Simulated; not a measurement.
**Run report: C$_{10}$H$_{10}$Cl$_{2}$W (charge +1), single-point calculation**

- system: C$_{10}$H$_{10}$Cl$_{2}$W, charge +1, multiplicity 8
- method: UKS RPBE-d4/ANO-RCC-VTZP

Some settings of this run were made unusual or wrong on purpose. The geometry comes from this level: PBE0-D4/def2-TZVP.

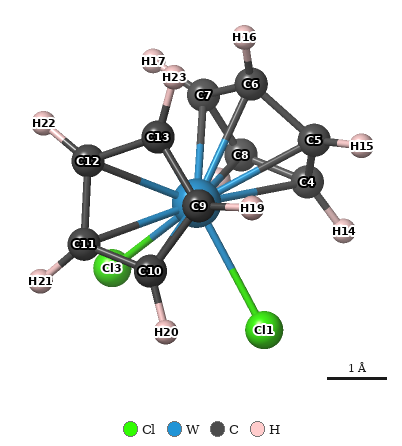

*The structure (ball-and-stick view, seen at a tilt; atoms are numbered from 1 in the order of the input). Sticks mark near contacts.*

## Input
```yaml
crystal:
  periodic: [false, false, false]
  atoms:
    - {symbol: Cl, position_ang: [0.116603, 0.573653, -2.721714]}
    - {symbol: W, position_ang: [0.140101, -0.139062, -0.386295]}
    - {symbol: Cl, position_ang: [1.354709, -2.033874, -1.333562]}
    - {symbol: C, position_ang: [-2.027328, -0.728782, -1.173076]}
    - {symbol: C, position_ang: [-2.078254, 0.327227, -0.222961]}
    - {symbol: C, position_ang: [-1.597368, -0.220208, 1.011159]}
    - {symbol: C, position_ang: [-1.176478, -1.571935, 0.788239]}
    - {symbol: C, position_ang: [-1.486966, -1.866765, -0.567193]}
    - {symbol: C, position_ang: [0.802833, 1.942442, 0.241687]}
    - {symbol: C, position_ang: [1.889156, 1.467833, -0.542494]}
    - {symbol: C, position_ang: [2.429990, 0.329476, 0.062257]}
    - {symbol: C, position_ang: [1.705483, 0.042738, 1.251216]}
    - {symbol: C, position_ang: [0.728220, 1.082391, 1.385739]}
    - {symbol: H, position_ang: [-2.262491, -0.635946, -2.220020]}
    - {symbol: H, position_ang: [-2.501905, 1.305126, -0.383325]}
    - {symbol: H, position_ang: [-1.640579, 0.268474, 1.967532]}
    - {symbol: H, position_ang: [-0.804043, -2.269800, 1.520191]}
    - {symbol: H, position_ang: [-1.242701, -2.783793, -1.076524]}
    - {symbol: H, position_ang: [0.231349, 2.837607, 0.058416]}
    - {symbol: H, position_ang: [2.178327, 1.855590, -1.504813]}
    - {symbol: H, position_ang: [3.199126, -0.292860, -0.363376]}
    - {symbol: H, position_ang: [1.930929, -0.738233, 1.958838]}
    - {symbol: H, position_ang: [0.111296, 1.248681, 2.250089]}
basis:
  gaussian: {orbitals: ANO-RCC-VTZP}
total_charge: 1
magnetization: {spin_polarized: true, initial_magnetization: 7}
hamiltonian: {xc: {name: RPBE}, dispersion: d4}
```

Run as:
```bash
dft run in.yaml --threads 11 --pin off --events-out ev --progress --plain --max-ram 166912MiB --backend cuda --devices 0, --max-vram 75GiB
```

## The program's output
```
Functional definition: RPBE
  name "RPBE"
  cite "Hammer, Hansen & Nørskov, Phys. Rev. B 59, 7413 (1999) doi:10.1103/PhysRevB.59.7413"
  cite "Perdew, Burke & Ernzerhof, Phys. Rev. Lett. 77, 3865 (1996) doi:10.1103/PhysRevLett.77.3865"
  parameter kappa = 0.804
  parameter beta = 0.06672455060314922
  exchange = rpbe_x(kappa = kappa, mu = beta*pi^2/3)
  correlation = pbe_c(beta = beta)
4300 factors; their error is unknown
mean field evaluation 1: about -474914.3293 eV, gradient 1.3e2 eV
mean field evaluation 2: about -472253.6896 eV, gradient 6.5e2 eV
mean field evaluation 4: about -474978.9105 eV, gradient 7.3e1 eV
mean field evaluation 8: about -475005.5266 eV, gradient 7.5e0 eV
mean field evaluation 16: about -475005.8747 eV, gradient 1.8e-1 eV
mean field evaluation 32: about -475005.7653 eV, gradient 1.8e-4 eV
mean field evaluation 64: about -475004.1771 eV, gradient 6.2e0 eV
mean field evaluation 96: about -475004.4760 eV, gradient 3.8e0 eV
mean field evaluation 128: about -475004.9515 eV, gradient 2.4e0 eV
mean field -475005.76533969 eV, -17456.1399057618 hartree, gradient 7.7e-6 eV, S^2 15.759917; 10 other end points of the search recorded, 0 dependent functions left out
reference -475005.76548184 eV, -17456.1399109857 hartree; 92, 85 occupied and 520, 527 virtual orbitals, 4300 factors
Total energy: -475008.83612078 eV, -17456.2527548856 hartree
Relativity: scalar
```

## What the run reported

| quantity | value |
| --- | --- |
| outcome | converged |
| total energy | −475008.8361 eV |
| mean-field energy | −475005.7655 eV |
| dispersion energy | −3.0706 eV |
| ⟨S²⟩ | 15.760 |
| SCF solution under orbital rotations | stable |
| hardware | 11 CPU threads, shared host |
| wall time | 29 s (CPU time 80 s) |
| peak memory | 2.5 GiB |

## What went wrong

This input holds a deliberate fault: spin. The program still converged, but the numbers can't be taken as results for the intended system.

Hardware used: one NVIDIA H100 GPU, with 11 threads of AMD EPYC 7R13. The machine was shared, and the program was a development build.
